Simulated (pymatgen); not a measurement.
# X-ray and neutron powder patterns of V₃Se₄

V₃Se₄, monoclinic, space group C2/m (No. 12), a = 13.247 Å, b = 3.463 Å, c = 6.204 Å and β = 116.2°. The two patterns below are simulations from the same structure, for Cu Kα radiation (1.5418 Å) and neutrons of 1.5402 Å (without magnetic scattering). The axis Q = 4π sin θ/λ doesn’t depend on the wavelength, so lines of the same planes stand at the same place.

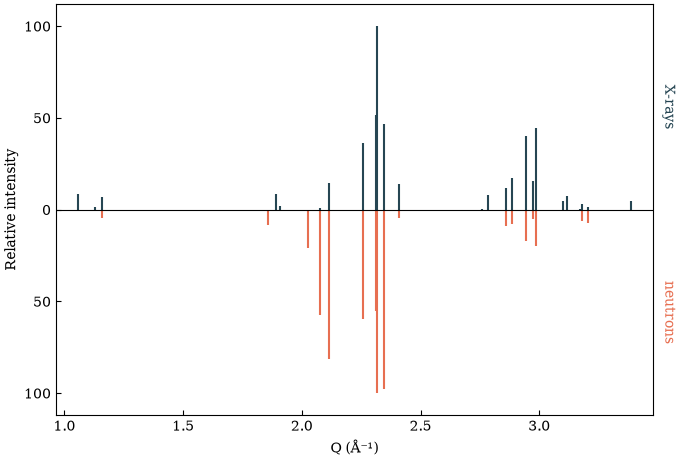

(111), at d = 2.711 Å, is the strongest line with both in the range shown. (400) goes from 15 % with X-rays to 81 % with neutrons. X-rays scatter from electrons, so Se with 34 of them outweighs V with 23, and the atoms' scattering falls off towards high Q. Neutrons scatter from nuclei, without such a fall-off, and with scattering lengths that have nothing to do with the number of electrons: 8.0 fm for Se and −0.4 fm for V. The negative sign of V means a phase opposite to that of the other nuclei. The X-ray pattern was computed with B factors of 0.9 to 1.4 Å², the neutron pattern with a B factor of 0.9 Å². Both patterns are scaled to their strongest line in the range shown; lines under about 0.5 % are missing.

Measured cost of the runs behind these results (pymatgen, V3Se4), all on 1 thread of Arm Neoverse V2, shared host:

| run | wall time |
| --- | --- |
| X-ray powder pattern | 1.2 s |
| neutron powder pattern | 1.3 s |
